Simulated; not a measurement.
# O on the P site in GaP: how the atoms around it move

O on the P site in GaP, a crystal with space group F4̄3m: charge state +1, in a supercell of 54 atoms. The atoms were relaxed with r²SCAN.

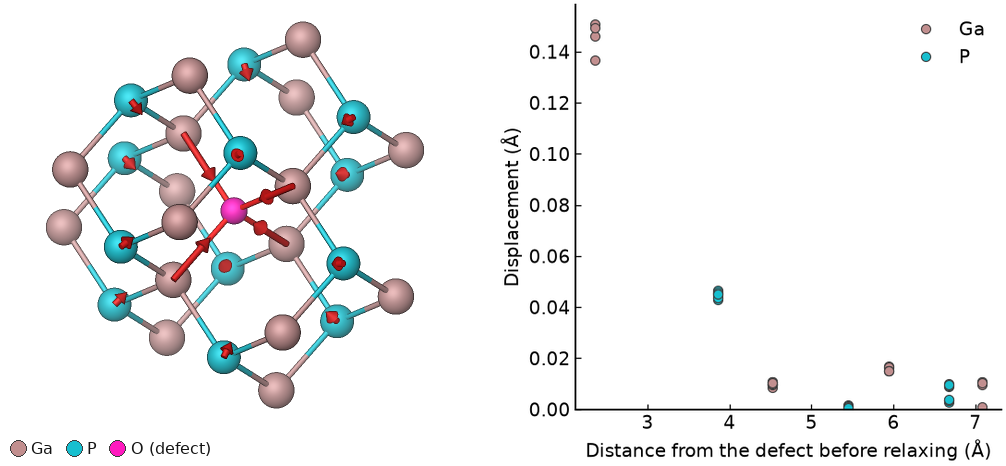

Left: the surroundings of the defect before relaxing, with arrows 10 times as long as the displacements. Right: how far each other atom moves.

The nearest neighbours of the O atom are four Ga. Their distance from it shrinks from 2.36 to 2.21 Å on average. The largest displacement of another atom is 0.15 Å; beyond 5.8 Å, half the shortest distance between a defect and its periodic image, no atom moves by more than 0.02 Å.

Measured cost: 9.5 min on 4 threads of Arm Neoverse V1, shared host (relaxation of atoms, r2SCAN, Ga27P26O, 54 atoms, charge +1, k-mesh 2×2×2, cutoff 500 eV).
